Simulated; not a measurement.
## Single-point calculation, with input and output: In2Au

The run: single-point calculation of In2Au (3 atoms in the cell). Method and program: DFT, PBEsol, plane waves, PAW, no spin polarisation.

The structure derives from an entry of the Crystallography Open Database.

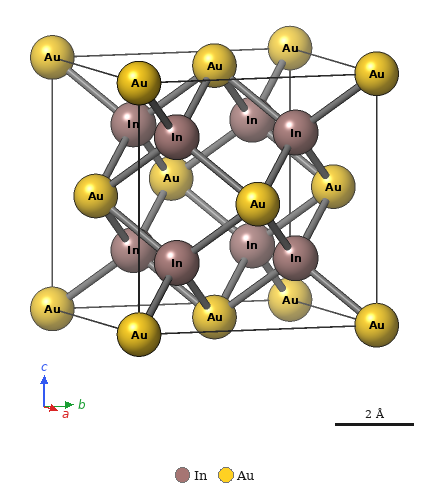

The structure as given in the input (ball-and-stick view of the cell 4 times as large as that of the calculation, set on its symmetry axes, seen slightly off an axis). An atom can appear more than once, as a periodic image.

**Key numbers**

```csv
quantity,value
outcome,converged
space group (tolerance 0.01 Å),Fm-3m (225)
electrons treated,45
free energy,−24058.6639 eV
Fermi energy,12.795 eV
pressure,1.03 GPa
largest force (length of the vector),under 0.001 eV/Å
hardware,"4 threads of Arm Neoverse V1, 24 GiB of memory available, shared host"
wall time,3.8 s (CPU time 14 s)
peak memory,0.41 GiB
```

Settings chosen away from the usual ones: basis.ecutrho_ratio = 4, scf.mixing.algorithm = "anderson", scf.mixing.beta = 0.05, scf.mixing.ndim = 2, scf.occupations.method = "cold", scf.occupations.width = 0.1. Spin–orbit coupling is left out, which matters for Au.

**The input**
```yaml
crystal:
  lattice:
    - [0.0, 3.2509992982, 3.2509992982]
    - [3.2509992982, 0.0, 3.2509992982]
    - [3.2509992982, 3.2509992982, 0.0]
  atoms:
    - { symbol: In, position: [0.25, 0.25, 0.25] }
    - { symbol: In, position: [0.75, 0.75, 0.75] }
    - { symbol: Au, position: [0.0, 0.0, 0.0] }
basis:
  ecutwfc: 420
  ecutrho_ratio: 4
kpoints:
  mp_grid: { grid: [10, 10, 10] }
hamiltonian:
  xc: pbesol
scf:
  occupations: { method: cold, width: 0.1 }
  mixing: { algorithm: anderson, beta: 0.05, ndim: 2 }
output:
  forces: true
  stress: true
  write_density: true
  write_potential: true
  elf: true
  volumetric_format: npy
```

Launch command:
```bash
dft run input.yaml --threads 4 --pin off --max-ram 9216MiB --backend cpu --events-out ev --progress --plain --runs-dir out
```

**Log**
```
Engine: dft, aarch64-unknown-linux-gnu
Pseudopotentials: kind: paw
Pseudopotential: In, paw, valence charge 13, recommended cutoff 420 eV (normal), In.paw
Pseudopotential: Au, paw, valence charge 19, recommended cutoff 420 eV (normal), Au.paw
Functional definition: PBEsol
  exchange = pbesol_x
  correlation = pbesol_c
Crystal: 3 atoms, lattice volume = 68.720 Å³
Basis set: ecut = 420 eV, 1363 PW (Γ), exchange–correlation on 64×64×64 points (8 copies of the dense FFT grid, shifted against one another)
Bands: 27, of which v1, the nominal top of the filled ones, is band 23 counted from 1 (22 counted from 0)
Symmetry: 48 space group operations
Space group: Fm-3m (ITA 225), of the structure as read, at distance tolerance 4.1e-5 Å
k-points: 47 of 1000
Non-local potential: In, projectors of the file, l = 0: 2, l = 1: 2, l = 2: 2, l = 3: 2
Non-local potential: Au, projectors of the file, l = 0: 3, l = 1: 2, l = 2: 2, l = 3: 1
PAW form: soft (Blöchl's): semilocal exchange-correlation on the pseudo side does not see the compensation charge
PAW frozen core: In, regenerated for the run's functional, and the local potential with it (the file was generated under x = pbe(κ = 0.804, μ = 0.2195149727645171), c = pbe(β = 0.06672455060314922))
PAW frozen core: Au, regenerated for the run's functional, and the local potential with it (the file was generated under x = pbe(κ = 0.804, μ = 0.2195149727645171), c = pbe(β = 0.06672455060314922))
PAW one-centre angular grid: In, 590 points (default); XC on 64 Gauss nodes
PAW one-centre angular grid: Au, 590 points (default); XC on 64 Gauss nodes
Initial density: superposition of atomic densities (neutral atoms: chi_scale 0, normalization atom), corrected by the library's trained network
Initial wavefunctions: pseudopotential atomic-orbital guess
Functional: x = pbesol(κ = 0.804, μ = 0.12345679012345678), c = pbesol(β = 0.046)
SCF iter   1: F=—  HF=-24058.666255 eV  |F-HF|=—  |Δ(HF+E_count)|=         —  Δρ=3.96e-3  dr2=1.09e-2  ethr=1.77e-3  ⟨swp⟩=6.0  Hψ=5158  notcnv=0
preconditioner: auto → LDOS  [metal: Δε(μ)=0.059 eV  Ē_g=13.831 eV  σ=0.100 eV  W_gap=0.32  n_scr=14 (ndim 2)  ℏωp=27.2 eV  f_vac=0.044  D(μ)=1.25/eV (n_scr^D=8)  β=0.05 kept]
SCF iter   2: F=—  HF=-24058.666307 eV  |F-HF|=—  |Δ(HF+E_count)|=   5.21e-5  S|Δr|=    0.00e0  Δρ=3.62e-3  dr2=9.07e-3  ethr=2.42e-5  ⟨swp⟩=1.6  Hψ=1747  notcnv=0  κ⁻¹=1.0e0(r=1)
SCF iter   3: F=—  HF=-24058.663933 eV  |F-HF|=—  |Δ(HF+E_count)|=   2.37e-3  S|Δr|=    0.00e0  Δρ=8.98e-4  dr2=5.60e-4  ethr=2.02e-5  ⟨swp⟩=2.0  Hψ=2097  notcnv=0  defer=2  κ⁻¹=1.0e0(r=1)
SCF iter   4: F=—  HF=-24058.663920 eV  |F-HF|=—  |Δ(HF+E_count)|=   1.27e-5  S|Δr|=    0.00e0  Δρ=8.38e-4  dr2=5.07e-4  ethr=1.25e-6  ⟨swp⟩=1.0  Hψ=1245  notcnv=0  defer=2  κ⁻¹=1.0e0(r=1)
SCF iter   5: F=—  HF=-24058.663922 eV  |F-HF|=—  |Δ(HF+E_count)|=   1.89e-6  S|Δr|=    0.00e0  Δρ=6.49e-4  dr2=3.79e-4  ethr=1.13e-6  ⟨swp⟩=2.0  Hψ=2031  notcnv=0  defer=2  κ⁻¹=1.0e0(r=1)
SCF iter   6: F=—  HF=-24058.663923 eV  |F-HF|=—  |Δ(HF+E_count)|=   1.29e-6  S|Δr|=    0.00e0  Δρ=6.13e-4  dr2=3.45e-4  ethr=8.42e-7  ⟨swp⟩=1.0  Hψ=1245  notcnv=0  defer=2  κ⁻¹=1.0e0(r=1)
SCF iter   7: F=—  HF=-24058.663958 eV  |F-HF|=—  |Δ(HF+E_count)|=   3.45e-5  S|Δr|=    0.00e0  Δρ=3.51e-4  dr2=8.70e-5  ethr=7.67e-7  ⟨swp⟩=2.1  Hψ=1714  notcnv=0  defer=2  κ⁻¹=1.0e0(r=1)
SCF iter   8: F=—  HF=-24058.663969 eV  |F-HF|=—  |Δ(HF+E_count)|=   1.12e-5  S|Δr|=    0.00e0  Δρ=3.31e-4  dr2=7.02e-5  ethr=1.93e-7  ⟨swp⟩=1.0  Hψ=1245  notcnv=0  defer=2  κ⁻¹=1.0e0(r=1)
SCF iter   9: F=—  HF=-24058.663958 eV  |F-HF|=—  |Δ(HF+E_count)|=   1.08e-5  S|Δr|=    0.00e0  Δρ=2.69e-4  dr2=2.93e-5  ethr=1.56e-7  ⟨swp⟩=2.3  Hψ=1538  notcnv=0  defer=2  κ⁻¹=1.0e0(r=1)
SCF iter  10: F=—  HF=-24058.663956 eV  |F-HF|=—  |Δ(HF+E_count)|=   2.20e-6  S|Δr|=    0.00e0  Δρ=2.47e-4  dr2=2.43e-5  ethr=6.50e-8  ⟨swp⟩=1.0  Hψ=1245  notcnv=0  defer=2  κ⁻¹=1.0e0(r=1)
SCF iter  11: F=—  HF=-24058.663951 eV  |F-HF|=—  |Δ(HF+E_count)|=   5.26e-6  S|Δr|=    0.00e0  Δρ=1.73e-4  dr2=1.46e-5  ethr=5.40e-8  ⟨swp⟩=2.6  Hψ=1982  notcnv=0  defer=2  κ⁻¹=1.0e0(r=1)
SCF iter  12: F=—  HF=-24058.663950 eV  |F-HF|=—  |Δ(HF+E_count)|=   2.81e-7  S|Δr|=    0.00e0  Δρ=1.61e-4  dr2=1.32e-5  ethr=3.25e-8  ⟨swp⟩=1.0  Hψ=1245  notcnv=0  defer=2  κ⁻¹=1.0e0(r=1)
SCF iter  13: F=—  HF=-24058.663950 eV  |F-HF|=—  |Δ(HF+E_count)|=   5.47e-7  S|Δr|=    0.00e0  Δρ=8.20e-5  dr2=6.48e-6  ethr=2.93e-8  ⟨swp⟩=2.0  Hψ=2202  notcnv=0  defer=2  κ⁻¹=1.0e0(r=1)
SCF iter  14: F=—  HF=-24058.663950 eV  |F-HF|=—  |Δ(HF+E_count)|=   2.75e-8  S|Δr|=    0.00e0  Δρ=7.55e-5  dr2=5.67e-6  ethr=1.44e-8  ⟨swp⟩=1.0  Hψ=1245  notcnv=0  defer=2  κ⁻¹=1.0e0(r=1)
SCF iter  15: F=—  HF=-24058.663950 eV  |F-HF|=—  |Δ(HF+E_count)|=   3.39e-7  S|Δr|=    0.00e0  Δρ=6.54e-5  dr2=2.34e-6  ethr=1.26e-8  ⟨swp⟩=2.5  Hψ=1952  notcnv=0  defer=2  κ⁻¹=1.0e0(r=1)
SCF iter  16: F=—  HF=-24058.663950 eV  |F-HF|=—  |Δ(HF+E_count)|=   7.29e-8  S|Δr|=    0.00e0  Δρ=6.30e-5  dr2=1.88e-6  ethr=5.20e-9  ⟨swp⟩=1.0  Hψ=1245  notcnv=0  defer=2  κ⁻¹=1.0e0(r=1)
SCF iter  17: F=—  HF=-24058.663950 eV  |F-HF|=—  |Δ(HF+E_count)|=   2.47e-7  S|Δr|=    0.00e0  Δρ=5.71e-5  dr2=9.59e-7  ethr=4.18e-9  ⟨swp⟩=2.0  Hψ=1427  notcnv=0  defer=2  κ⁻¹=1.0e0(r=1)
SCF iter  18: F=—  HF=-24058.663950 eV  |F-HF|=—  |Δ(HF+E_count)|=   5.60e-8  S|Δr|=    0.00e0  Δρ=5.31e-5  dr2=8.20e-7  ethr=2.13e-9  ⟨swp⟩=1.0  Hψ=1245  notcnv=0  defer=2  κ⁻¹=1.0e0(r=1)
SCF iter  19: F=—  HF=-24058.663950 eV  |F-HF|=—  |Δ(HF+E_count)|=   1.55e-7  S|Δr|=    0.00e0  Δρ=3.66e-5  dr2=4.87e-7  ethr=1.82e-9  ⟨swp⟩=2.5  Hψ=1955  notcnv=0  defer=2  κ⁻¹=1.0e0(r=1)
SCF iter  20: F=—  HF=-24058.663950 eV  |F-HF|=—  |Δ(HF+E_count)|=   1.16e-8  S|Δr|=    0.00e0  Δρ=3.35e-5  dr2=4.36e-7  ethr=1.08e-9  ⟨swp⟩=1.0  Hψ=1245  notcnv=0  defer=2  κ⁻¹=1.0e0(r=1)
SCF iter  21: F=—  HF=-24058.663950 eV  |F-HF|=—  |Δ(HF+E_count)|=   1.87e-8  S|Δr|=    0.00e0  Δρ=1.88e-5  dr2=2.54e-7  ethr=9.68e-10  ⟨swp⟩=3.0  Hψ=2294  notcnv=0  defer=2  κ⁻¹=1.0e0(r=1)
SCF iter  22: F=—  HF=-24058.663950 eV  |F-HF|=—  |Δ(HF+E_count)|=  1.20e-10  S|Δr|=    0.00e0  Δρ=1.67e-5  dr2=2.15e-7  ethr=5.64e-10  ⟨swp⟩=1.0  Hψ=1245  notcnv=0  defer=2  κ⁻¹=1.0e0(r=1)
SCF iter  23: F=—  HF=-24058.663950 eV  |F-HF|=—  |Δ(HF+E_count)|=   1.03e-8  S|Δr|=    0.00e0  Δρ=1.41e-5  dr2=1.13e-7  ethr=4.78e-10  ⟨swp⟩=2.5  Hψ=2218  notcnv=0  defer=2  κ⁻¹=1.0e0(r=1)
SCF iter  24: F=-24058.663949 eV  HF=-24058.663950 eV  |F-HF|=7.35e-8  |Δ(HF+E_count)|=   2.44e-9  S|Δr|=    0.00e0  Δρ=1.37e-5  dr2=8.99e-8  ethr=2.22e-10  ⟨swp⟩=8.3  Hψ=7056  notcnv=0
SCF 1 converged in 24 iterations: F = -24058.663949 eV  dr2 = 8.99e-8
  greatest PAW one-centre occupation: 1.001 electrons in one spin orbital (limit 2), on the Au atom at site 2 (counted from 0), in its partial waves of l = 0
```

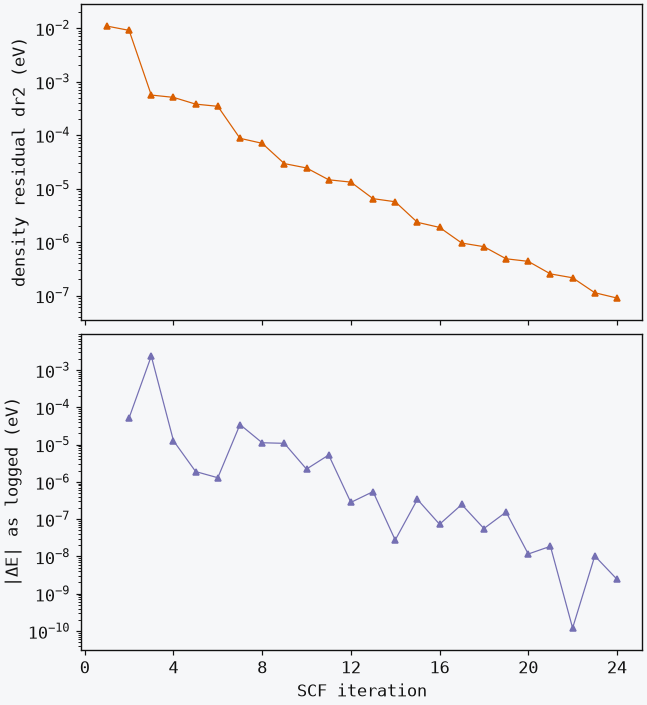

Convergence of the self-consistent field: density residual dr2 and size of the energy change against the SCF iteration. The residual falls at every step.

```
SCF converged after 24 iterations
Stability not checked: this state was not tested for a lower state beside it, because cold or Methfessel-Paxton smearing, or corrected tetrahedra, fill the levels in a way that the test cannot read (fill_not_monotonic; see scf.lower_state_search)
Free energy (F): -24058.663949 eV
Harris-Foulkes:  -24058.663950 eV  (|F-HF|=7.35e-8)
Internal energy: -24058.663694 eV  (E = F + TS)
E sigma→0 (E₀):  -24058.663864 eV
Entropy (-TS):   -0.000255 eV (-0.085 meV/atom)
Fermi energy:    12.794681 eV
--- Per-component energies (eV) ---
  E_band       = -355.857900
  E_kinetic    = 1091.909617
  E_local      = -4666.829856  (includes V_loc(G=0)·N_el)
  E_nonlocal   = 810.958812
  E_hartree    = 1925.867772
  E_xc         = -655.376116
  E_vxc        = -476.826777  (∫ρ·V_xc dr)
  E_paw        = -17731.994401  (= ΣΔE_a)
  E_vpaw       = -966.829218  (= ΣTr[D̂ρ^β])
  E_aug_tail   = 0.001426  (compensation charges beyond the density's cutoff)
  E_ewald      = -4833.982232
  E_core_change = 0.781284  (= ΣΔE_core)
  E_smearing   = -0.000255  (= −TS)
  E_closure    = -0.000000  (closes the sum)
  Σ components = -24058.663949   (vs F -24058.663949, Δ=0.00e0)
--- Forces (eV/Å), atoms counted from 1 ---
  atom   1  In    -0.00000000    -0.00000000    -0.00000000
  atom   2  In     0.00000000    -0.00000000    -0.00000000
  atom   3  Au    -0.00000000     0.00000000    -0.00000000
  max |Σ_I F_I| component: 4.16e-17 eV/Å
--- Stress (GPa, compression-positive) ---
        1.032149       0.000000       0.000000
       -0.000000       1.032149       0.000000
        0.000000       0.000000       1.032149
  P = ⅓ Tr σ = 1.0321 GPa (10.321 kbar)
--- Band table (eV; the first three rows and the last of 47) ---
  k-point 0: bands = ["-93.6834", "-45.0561", "-45.0561", "-45.0561", "-2.0472", "-2.0472", "-1.8928", "-1.8928", "-1.8928", "-1.6118", "-1.6118", "-1.6118", "-1.4078", "-1.4078", "2.7570", "7.1512", "7.1512", "7.1512", "8.0251", "8.0251", "13.0999", "15.9026", "15.9026", "15.9026", "16.5465", "16.5465", "16.5465"]
  k-point 1: bands = ["-93.6834", "-45.0561", "-45.0561", "-45.0561", "-2.0320", "-2.0320", "-1.8932", "-1.8856", "-1.8856", "-1.6180", "-1.6180", "-1.6141", "-1.4247", "-1.4247", "2.8775", "7.0678", "7.1851", "7.1851", "8.0116", "8.0116", "12.8764", "14.5988", "15.3902", "15.3902", "16.6193", "16.9359", "16.9359"]
  k-point 2: bands = ["-93.6834", "-45.0562", "-45.0561", "-45.0561", "-1.9880", "-1.9880", "-1.8893", "-1.8647", "-1.8647", "-1.6363", "-1.6363", "-1.6261", "-1.4728", "-1.4728", "3.2322", "6.8626", "7.2700", "7.2700", "7.9841", "7.9841", "11.6164", "14.1348", "14.7204", "14.7204", "16.6352", "16.9979", "16.9979"]
  k-point 46: bands = ["-93.6834", "-45.0563", "-45.0562", "-45.0561", "-1.9230", "-1.9084", "-1.8829", "-1.8068", "-1.7392", "-1.7304", "-1.7025", "-1.6278", "-1.6191", "-1.5317", "6.3257", "6.3713", "7.0887", "7.6048", "7.8570", "8.2587", "8.5439", "9.2751", "10.6700", "15.4029", "17.2087", "17.5812", "19.3017"]
```

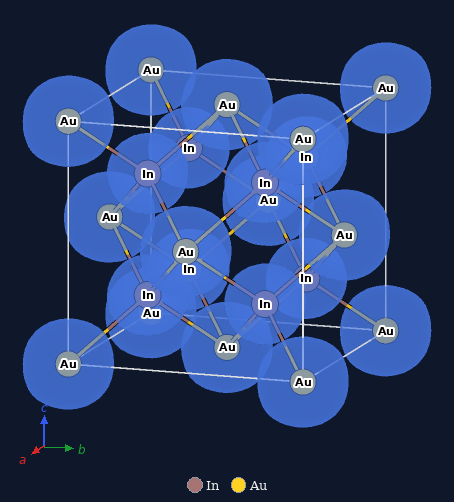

Isosurface of the valence electron density at 0.4 e/Å³ (blue), seen slightly off an axis. Sticks mark near contacts. The outline is the cell set on symmetry axes. At this value the density breaks into separate islands; it holds about 80 % of the electrons treated as valence (semicore included). It is pinched off along the In–Au (2.82 Å) contacts. On the grid the lowest density along these lines, outside the cores, is 0.31 e/Å³ (In–Au, 2.82 Å). The fields are those of the smooth PAW valence density.

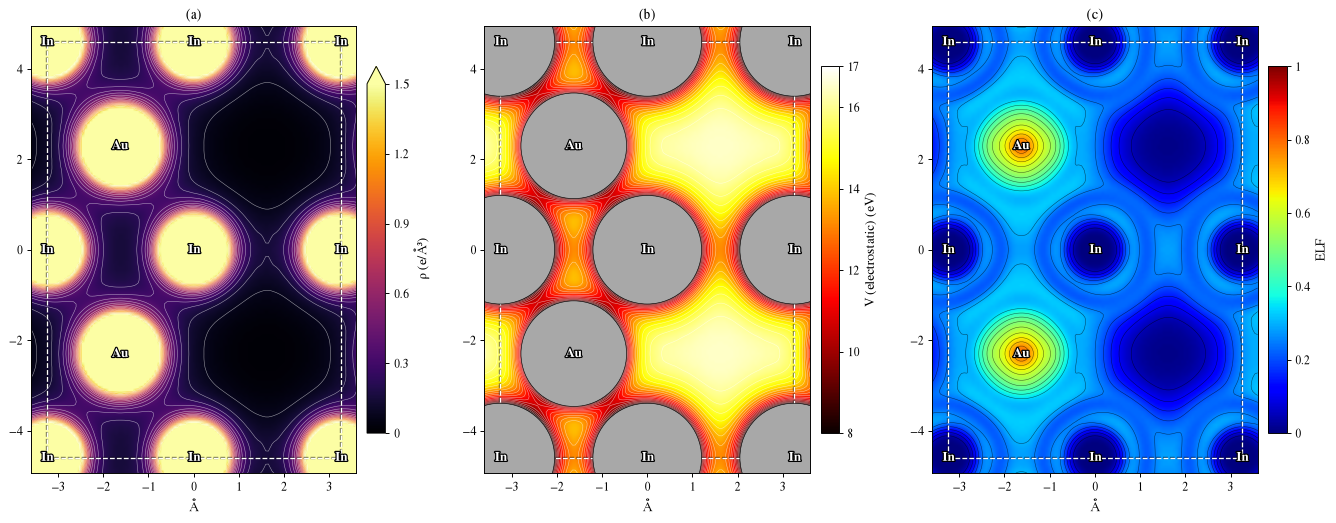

(a) valence charge density (pseudo); (b) electrostatic potential (local pseudopotential plus Hartree) felt by an electron; (c) electron localisation function on the (110) plane of the conventional cell. Grey discs, where drawn, cover atomic cores. Atoms in the plane: In and Au. In–Au (2.82 Å): the density is about 0.31 e/Å³ at the midpoint; the ELF is about 0.30 at the midpoint. Away from the nuclei the density in this plane falls to 0.01 e/Å³ at its lowest. The strong features right at Au lie inside the PAW spheres (semicore, d or f shells) and say nothing about bonding. Outside the cores the potential energy rises away from the atoms and is highest about 2.8 Å from the nearest atoms; outside the discs it spans about 8 eV, and its zero is arbitrary.
